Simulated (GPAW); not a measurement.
# CaCu2S2: convergence and level of theory in optics

Settings are changed, step by step, from a base run on CaCu2S2.

Main program and level: GPAW 26.7.0; DFT, revPBE, plane-wave PAW (GPAW data sets), scalar-relativistic, RPA, optical limit.

## 1. Set-up

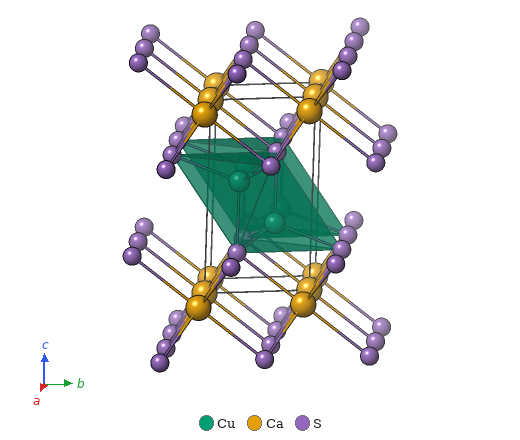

The cell as given, slightly off an axis (copper teal, calcium orange, sulfur purple). 2×1×1 cells are drawn. Some periodic images of atoms are drawn too.

## 2. Ground state

The self-consistent density comes first; it also tells whether there is a gap, which decides the occupations and the need for a Drude term.

This step: DFT, revPBE, plane-wave PAW (GPAW data sets), scalar-relativistic, ground state (GPAW 26.7.0).

Input file gs.py:

```python
from ase import Atoms
from ase.dft.bandgap import bandgap
from gpaw import GPAW, PW, FermiDirac

atoms = Atoms(['Cu', 'Cu', 'Ca', 'S', 'S'],
              cell=[[3.939999960606, 0.000000000000, 0.000000000000],
                    [-1.969999980303, 3.412140056795, 0.000000000000],
                    [0.000000000000, 0.000000000000, 6.523000000000]],
              scaled_positions=[[0.666666666667, 0.333333333333, 0.623510000000],
                                [0.333333333333, 0.666666666667, 0.376490000000],
                                [0.000000000000, 0.000000000000, 0.000000000000],
                                [0.666666666667, 0.333333333333, 0.253700000000],
                                [0.333333333333, 0.666666666667, 0.746300000000]],
              pbc=[True, True, True])
atoms.calc = GPAW(mode=PW(500), xc='revPBE', kpts={'size': (7, 7, 4), 'gamma': True},
                  occupations=FermiDirac(0.05), maxiter=150, txt='gs.txt')
print('energy (eV)', atoms.get_potential_energy())
print('Fermi level (eV)', atoms.calc.get_fermi_level())
print('valence electrons', atoms.calc.get_number_of_electrons())
print('gap (eV)', bandgap(atoms.calc, output=None)[0])
print('direct gap (eV)', bandgap(atoms.calc, direct=True, output=None)[0])
atoms.calc.write('gs.gpw')
```

The run is started by

```console
> OMP_NUM_THREADS=1 python gs.py
```

Numbers of over 12 decimals in the logs are rounded to 6 here.

Log:

```text
__  _  _
 | _ |_)|_||  |
 |__||  | ||/\| - 26.7.0

Versions:
  Python: 3.12.14
  ASE:    3.29.0
  Numpy:  2.5.5
  Scipy:  1.18.1
  Libxc:  7.0.0

Input parameters:
  mode=PW(ecut=500.0),
  kpts=MonkhorstPack(size=(7, 7, 4), gamma=True),
  maxiter=150,
  occupations=Occupations(name='fermi-dirac', width=0.05, fixmagmom=False),
  xc=XC(name='revPBE')

Diagonalizing LCAO Hamiltonian
Converting LCAO to pw mode

         S
[...]
|         14 |         4.787 |     2.000 |
|         15 |         4.972 |     2.000 |
[...]
|         29 |        12.783 |     0.000 |
|         30 |        12.783 |     0.000 |

Gap: 1.157 eV
Transition (v -> c):
  (s=0, k=0, n=21, [0.00, 0.00, 0.00]) -> (s=0, k=0, n=22, [0.00, 0.00, 0.00])
No difference between direct/indirect transitions

--- standard output ---
energy (eV) -20.567439
Fermi level (eV) 7.249932
valence electrons 44.0
gap (eV) 1.156930
direct gap (eV) 1.156930
[key lines of the parts left out:]
Converged in 10 steps
Free energy:     -20.567439
dipole moment: (-6.503405, -11.264228, -21.533864)  # |e|*Ang
```

The job ended after 36 s (1 thread of AMD EPYC 9R45, shared host; peak memory 0.2 GiB).

Read-outs, printed or worked out from the files:

```
energy                 : -20.57 eV
Fermi energy           : 7.250 eV
gap on the k-mesh      : 1.157 eV
direct gap on the mesh : 1.157 eV
electrons              : 44
```

There is a gap, 1.16 eV on this mesh (points off the mesh can give less), so no carriers' term is needed.

## 3. Bands for the response

The response needs many more empty bands than the density does.

This step: DFT, revPBE, plane-wave PAW (GPAW data sets), scalar-relativistic, bands at fixed density (GPAW 26.7.0).

Input file nscf.py:

```python
from ase.dft.bandgap import bandgap
from gpaw import GPAW, FermiDirac

calc = GPAW('gs.gpw').fixed_density(kpts={'size': (12, 12, 6), 'gamma': True}, nbands=58, convergence={'bands': 52},
                                    occupations=FermiDirac(0.001), txt='nscf.txt')
print('gap (eV)', bandgap(calc, output=None)[0])
print('direct gap (eV)', bandgap(calc, direct=True, output=None)[0])
print('top band over the Fermi level (eV)', min(calc.get_eigenvalues(kpt=k)[51] for k in range(len(calc.get_ibz_k_points()))) - calc.get_fermi_level())
calc.write('full.gpw', mode='all')
```

The run is started by

```console
> OMP_NUM_THREADS=1 python nscf.py
```

Log:

```text
Diagonalizing LCAO Hamiltonian
Converting LCAO to pw mode
convergence criteria:
- Maximum integral of absolute [eigenst]ate change: 4e-08 eV^2 / valence electron
maximum number of iterations: 150

SCF iterations
|iter     |      energy | eigst |  dens |
|iter:   1||             | +3.18 |       |
|iter:   2||             | +2.00 |       |
|iter:   3||             | +0.92 |       |
[...]
|iter:  11||             | -6.69 |       |
|iter:  12||             | -7.36 |       |
|iter:  13||             | -7.87c|       |
SCF steps: 13
  __  _  _
 | _ |_)|_||  |
 |__||  | ||/\| - 26.7.0

Versions:
  Python: 3.12.14
  ASE:    3.29.0
  Numpy:  2.5.5
  Scipy:  1.18.1
  Libxc:  7.0.0

Input parameters:
  mode=PW(ecut=500.0),
  convergence={'bands': 52},
  gpts=array([21, 21, 35]),
  kpts=MonkhorstPack(size=(12, 12, 6), gamma=True),
  maxiter=150,
  nbands=58,
  occupations=Occupations(name='fermi-dirac', width=0.001, fixmagmom=False),
  parallel={},
  xc=XC(name='revPBE')

--- standard output ---
gap (eV) 1.156930
direct gap (eV) 1.156930
top band over the Fermi level (eV) 18.926558
```

It took 3.4 min on 1 thread; peak memory 0.44 GiB.

## 4. Dielectric function, RPA

Local fields let the induced charge screen the field inside the cell, which as a rule lowers ε, most along directions where the density is uneven.

This step: DFT, revPBE, plane-wave PAW (GPAW data sets), scalar-relativistic, RPA, optical limit (GPAW 26.7.0).

Input file df.py:

```python
from gpaw.response.df import DielectricFunction

df = DielectricFunction('full.gpw', frequencies={'type': 'nonlinear', 'domega0': 0.03, 'omega2': 8},
                        ecut=30,
                        eta=0.05,
                        nbands=52,
                        txt='df.txt')
for direction in ['x', 'z']:
    df.get_dielectric_function(xc='RPA', direction=direction, filename=f'df_{direction}.csv')
```

The run is started by

```console
> OMP_NUM_THREADS=1 python df.py
```

Log:

```text
Using integrator: PointIntegrator
NonLinearFrequencyDescriptor(from 0.000 to 62.602 eV, 493 points)
Nonperiodic BCs:  [False False False]
Using integrator: PointIntegrator
NonLinearFrequencyDescriptor(from 0.000 to 62.602 eV, 493 points)
Nonperiodic BCs:  [False False False]

Calculating chi0 body with:
    Ground state adapter containing:
    Number of spins: 1
    Number of kpoints: 864
    Number of irreducible kpoints: 100
    Number of completely occupied states: 22
    Number of partially occupied states: 22

    Linear response parametrization:
    q_c: [0.0, 0.0, 0.0]
[...]
Calculating chi0 optical extensions with:
    Ground state adapter containing:
    Number of spins: 1
    Number of kpoints: 864
    Number of irreducible kpoints: 100
    Number of completely occupied states: 22
    Number of partially occupied states: 22

    Linear response parametrization:
    Number of frequency points: 493
    Planewave cutoff: 30.0
    Number of bands: 52
    Number of planewaves: 35
    Broadening (eta): 0.05
Integrating chi0 head and wings.

Symmetries of q_c:
    Direct symmetries (Uq -> q): 12
    Indirect symmetries (TUq -> q): 0
In total 12 allowed symmetries.

100 groups of equivalent kpoints. 88.425926% reduction.

Integral kind: spectral function wings
```

The job ended after 39 s (1 thread; peak memory 0.32 GiB).

Numbers from this step:

| Item | Value |
| --- | --- |
| electronic dielectric constant ε∞, mean over x, y and z (by symmetry where fewer were run) | 7.756 |

The Im ε has structure finer than the step of the table below, so its rows give means over 1 eV, whole bins alone (the curve runs from 0 to 18.9 eV). Peaks (eV: height): E ∥ x 1.6: 2.10, 3.6: 9.11, 4.6: 7.23, 7.2: 7.32; E ∥ z 1.6: 2.79, 3.1: 11.8, 3.4: 11.0, 3.8: 7.93, 7.2: 7.55.

Sum at mesh points, not converged in k; values under the direct gap are tails of Lorentzian lines. The Im ε by photon energy; means over each step:

| photon energy (eV) | E ∥ x | E ∥ z |
| --- | --- | --- |
| 1 | 0.283 | 0.275 |
| 2 | 1.91 | 1.82 |
| 3 | 6.89 | 8.20 |
| 4 | 7.27 | 6.82 |
| 5 | 5.56 | 6.03 |
| 6 | 5.62 | 4.99 |
| 7 | 6.52 | 6.34 |
| 8 | 5.20 | 4.64 |
| 9 | 4.35 | 3.98 |
| 10 | 2.27 | 2.45 |
| 11 | 1.72 | 1.81 |
| 12 | 1.65 | 1.80 |
| 13 | 1.30 | 1.50 |
| 14 | 1.01 | 1.09 |
| 15 | 0.710 | 0.848 |
| 16 | 0.702 | 0.975 |
| 17 | 0.662 | 0.995 |
| 18 | 0.636 | 0.671 |

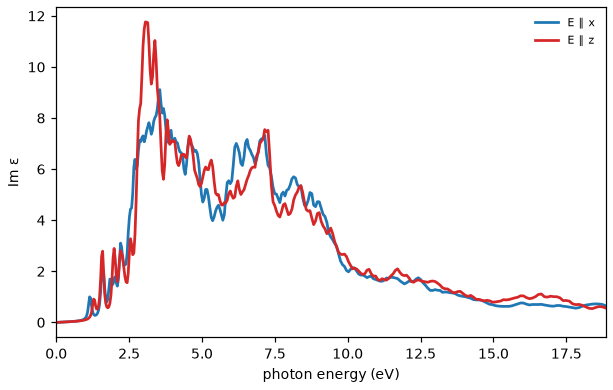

Im ε against photon energy.

## 5. Bootstrap kernel with scissors of 1 eV

The bootstrap kernel takes its long-range strength from the dielectric function itself, with no typed parameter.

This step: DFT, revPBE, plane-wave PAW (GPAW data sets), scalar-relativistic, linear-response TDDFT with the bootstrap kernel, optical limit (GPAW 26.7.0).

Input file df.py:

```python
from gpaw.response.df import DielectricFunction

df = DielectricFunction('full.gpw', frequencies={'type': 'nonlinear', 'domega0': 0.03, 'omega2': 8},
                        ecut=30,
                        eta=0.05,
                        nbands=52,
                        eshift=1,
                        txt='df.txt')
for direction in ['x']:
    df.get_dielectric_function(xc='Bootstrap', direction=direction, filename=f'df_{direction}.csv')
```

The run is started by

```console
> OMP_NUM_THREADS=1 python df.py
```

Log:

```text
Using integrator: PointIntegrator
NonLinearFrequencyDescriptor(from 0.000 to 62.602 eV, 493 points)
Nonperiodic BCs:  [False False False]
Using integrator: PointIntegrator
NonLinearFrequencyDescriptor(from 0.000 to 62.602 eV, 493 points)
Nonperiodic BCs:  [False False False]

Calculating chi0 body with:
    Ground state adapter containing:
    Number of spins: 1
    Number of kpoints: 864
    Number of irreducible kpoints: 100
    Number of completely occupied states: 22
    Number of partially occupied states: 22

    Linear response parametrization:
    q_c: [0.0, 0.0, 0.0]
[...]
Calculating chi0 optical extensions with:
    Ground state adapter containing:
    Number of spins: 1
    Number of kpoints: 864
    Number of irreducible kpoints: 100
    Number of completely occupied states: 22
    Number of partially occupied states: 22

    Linear response parametrization:
    Number of frequency points: 493
    Planewave cutoff: 30.0
    Number of bands: 52
    Number of planewaves: 35
    Broadening (eta): 0.05
Integrating chi0 head and wings.

Symmetries of q_c:
    Direct symmetries (Uq -> q): 12
    Indirect symmetries (TUq -> q): 0
In total 12 allowed symmetries.

100 groups of equivalent kpoints. 88.425926% reduction.

Integral kind: spectral function wings
```

Run time: 40 s. Hardware: 1 thread; peak memory 0.31 GiB.

Numbers from this step:

| Property | Result |
| --- | --- |
| electronic dielectric constant ε∞ along x | 7.277 |

The sum runs over mesh points 0.16 Å⁻¹ apart with no interpolation, so peaks are partly noise of the mesh and static values carry its error.

The Im ε has structure finer than the step of the table below, so its rows give means over 1 eV, whole bins alone (the curve runs from 0 to 18.9 eV). Peaks (eV: height): base run 1.6: 2.10, 3.6: 9.11, 4.6: 7.23, 7.2: 7.32; bootstrap kernel with scissors of 1 eV 2.6: 3.07, 3.2: 4.90, 4.5: 10.9, 5.6: 7.81, 7.2: 7.66.

The runs together. The Im ε by photon energy; means over each step:

```
photon energy (eV)  base run  bootstrap kernel with scissors of 1 eV
                 1     0.283                                  0.0348
                 2      1.91                                   0.421
                 3      6.89                                    2.96
                 4      7.27                                    9.77
                 5      5.56                                    8.16
                 6      5.62                                    5.82
                 7      6.52                                    6.17
                 8      5.20                                    6.36
                 9      4.35                                    4.89
                10      2.27                                    3.88
                11      1.72                                    2.03
                12      1.65                                    1.60
                13      1.30                                    1.55
                14      1.01                                    1.23
                15     0.710                                   0.961
                16     0.702                                   0.681
                17     0.662                                   0.683
                18     0.636                                   0.647
```

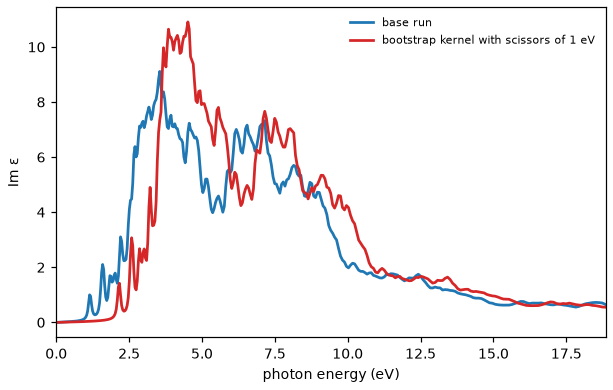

Im ε against photon energy.

ε∞ along x goes from 7.72 to 7.28, at about the same cost with the bands' step included (this step alone took 40 s, against 39 s). Kernel and scissors change together here, so their effects are mixed. The two runs hold different numbers of directions, so their times don't compare closely.

## 6. Fewer bands

The geometry of step 4 again, with the band count changed.

How many empty bands does the window need?

This step: DFT, revPBE, plane-wave PAW (GPAW data sets), scalar-relativistic, RPA, optical limit (GPAW 26.7.0).

Input file df.py:

```python
from gpaw.response.df import DielectricFunction

df = DielectricFunction('full.gpw', frequencies={'type': 'nonlinear', 'domega0': 0.03, 'omega2': 8},
                        ecut=30,
                        eta=0.05,
                        nbands=32,
                        txt='df.txt')
for direction in ['x']:
    df.get_dielectric_function(xc='RPA', direction=direction, filename=f'df_{direction}.csv')
```

The run is started by

```console
> OMP_NUM_THREADS=1 python df.py
```

Log:

```text
Using integrator: PointIntegrator
NonLinearFrequencyDescriptor(from 0.000 to 49.462 eV, 464 points)
Nonperiodic BCs:  [False False False]
Using integrator: PointIntegrator
NonLinearFrequencyDescriptor(from 0.000 to 49.462 eV, 464 points)
Nonperiodic BCs:  [False False False]

Calculating chi0 body with:
    Ground state adapter containing:
    Number of spins: 1
    Number of kpoints: 864
    Number of irreducible kpoints: 100
    Number of completely occupied states: 22
    Number of partially occupied states: 22

    Linear response parametrization:
    q_c: [0.0, 0.0, 0.0]
[...]
Calculating chi0 optical extensions with:
    Ground state adapter containing:
    Number of spins: 1
    Number of kpoints: 864
    Number of irreducible kpoints: 100
    Number of completely occupied states: 22
    Number of partially occupied states: 22

    Linear response parametrization:
    Number of frequency points: 464
    Planewave cutoff: 30.0
    Number of bands: 32
    Number of planewaves: 35
    Broadening (eta): 0.05
Integrating chi0 head and wings.

Symmetries of q_c:
    Direct symmetries (Uq -> q): 12
    Indirect symmetries (TUq -> q): 0
In total 12 allowed symmetries.

100 groups of equivalent kpoints. 88.425926% reduction.

Integral kind: spectral function wings
```

The job ended after 19 s (1 thread; peak memory 0.31 GiB).

Read-outs, printed or worked out from the files:

| Item | Value |
| --- | --- |
| electronic dielectric constant ε∞ along x | 7.410 |

The runs together. Im ε against photon energy; read off at these points:

| photon energy (eV) | base run | fewer bands |
| --- | --- | --- |
| 0.0 | 0 | 0 |
| 1.0 | 0.176 | 0.176 |
| 2.0 | 1.74 | 1.73 |
| 3.0 | 7.18 | 7.13 |
| 3.6 | 8.51 | 8.47 |
| 4.0 | 7.11 | 7.10 |
| 4.6 | 7.04 | 7.06 |
| 5.0 | 4.89 | 4.93 |
| 6.0 | 5.50 | 5.45 |
| 6.2 | 6.94 | 6.94 |
| 6.5 | 7.05 | 7.09 |
| 7.0 | 7.13 | 7.27 |
| 7.2 | 6.73 | 7.02 |
| 8.0 | 5.31 | 5.25 |
| 9.0 | 4.72 | - |
| 10.0 | 2.00 | - |
| 11.0 | 1.66 | - |
| 12.0 | 1.54 | - |
| 13.0 | 1.28 | - |
| 14.0 | 1.01 | - |
| 15.0 | 0.682 | - |
| 16.0 | 0.759 | - |
| 17.0 | 0.640 | - |
| 18.0 | 0.611 | - |

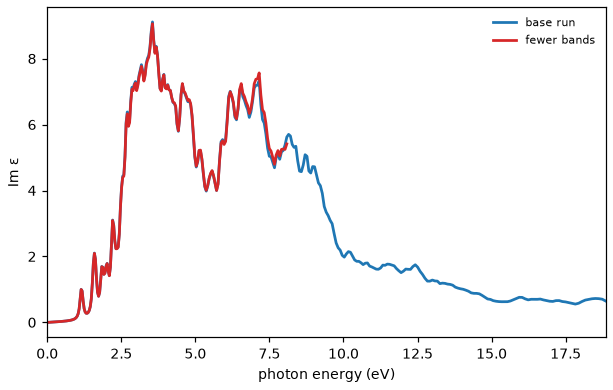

Im ε, plotted against photon energy.

ε∞ along x goes from 7.72 to 7.41, at about the same cost with the bands' step included (this step alone took 19 s, against 39 s). The two runs hold different numbers of directions, so their times don't compare closely.

## 7. Broadening, 0.3 eV

Only the lines' width or shape changes, not the transitions.

df.py, as its differences from that of step 6:

```diff
@@ -4,4 +4,4 @@
                         ecut=30,
-                        eta=0.05,
-                        nbands=32,
+                        eta=0.3,
+                        nbands=52,
                         txt='df.txt')
```

The run is started by

```console
> OMP_NUM_THREADS=1 python df.py
```

Log:

```text
Using integrator: PointIntegrator
NonLinearFrequencyDescriptor(from 0.000 to 62.602 eV, 493 points)
Nonperiodic BCs:  [False False False]
Using integrator: PointIntegrator
NonLinearFrequencyDescriptor(from 0.000 to 62.602 eV, 493 points)
Nonperiodic BCs:  [False False False]

Calculating chi0 body with:
    Ground state adapter containing:
    Number of spins: 1
    Number of kpoints: 864
    Number of irreducible kpoints: 100
    Number of completely occupied states: 22
    Number of partially occupied states: 22

    Linear response parametrization:
    q_c: [0.0, 0.0, 0.0]
[...]
Calculating chi0 optical extensions with:
    Ground state adapter containing:
    Number of spins: 1
    Number of kpoints: 864
    Number of irreducible kpoints: 100
    Number of completely occupied states: 22
    Number of partially occupied states: 22

    Linear response parametrization:
    Number of frequency points: 493
    Planewave cutoff: 30.0
    Number of bands: 52
    Number of planewaves: 35
    Broadening (eta): 0.3
Integrating chi0 head and wings.

Symmetries of q_c:
    Direct symmetries (Uq -> q): 12
    Indirect symmetries (TUq -> q): 0
In total 12 allowed symmetries.

100 groups of equivalent kpoints. 88.425926% reduction.

Integral kind: spectral function wings
```

The job ended after 43 s (1 thread; peak memory 0.32 GiB).

Numbers from this step:

```
electronic dielectric constant ε∞ along x : 7.677
```

The Im ε has structure finer than the step of the table below, so its rows give means over 1 eV, whole bins alone (the curve runs from 0 to 18.9 eV). Peaks (eV: height): base run 1.6: 2.10, 3.6: 9.11, 4.6: 7.23, 7.2: 7.32; broadening, 0.3 eV 3.6: 7.02, 6.7: 6.12.

The runs together. Table of Im ε by photon energy; means over each step:

| photon energy (eV) | base run | broadening, 0.3 eV |
| --- | --- | --- |
| 1 | 0.283 | 0.575 |
| 2 | 1.91 | 2.25 |
| 3 | 6.89 | 5.88 |
| 4 | 7.27 | 6.60 |
| 5 | 5.56 | 5.42 |
| 6 | 5.62 | 5.45 |
| 7 | 6.52 | 5.93 |
| 8 | 5.20 | 5.01 |
| 9 | 4.35 | 4.09 |
| 10 | 2.27 | 2.47 |
| 11 | 1.72 | 1.84 |
| 12 | 1.65 | 1.64 |
| 13 | 1.30 | 1.34 |
| 14 | 1.01 | 1.04 |
| 15 | 0.710 | 0.785 |
| 16 | 0.702 | 0.726 |
| 17 | 0.662 | 0.679 |
| 18 | 0.636 | 0.649 |

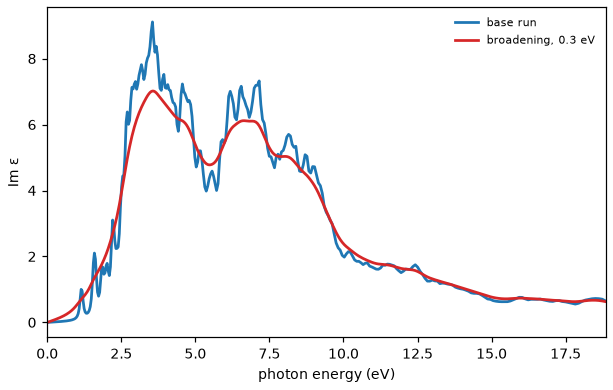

Im ε against photon energy.

ε∞ along x goes from 7.72 to 7.68, at about the same cost with the bands' step included (this step alone took 43 s, against 39 s). The two runs hold different numbers of directions, so their times don't compare closely.

[end of part 1 of 2]

[Machine, clock and banner lines and Python warnings are left out of the logs.]

[Logs are printed without paths, hosts, clocks, repeated set-up lines and the standing remarks that a program may print on its own settings, such as how far it seeks lower states.]

[Hosts, paths, dates, database ids (printed as entryN), source tags and the programs' standing remarks are cut or masked in the printed files.]
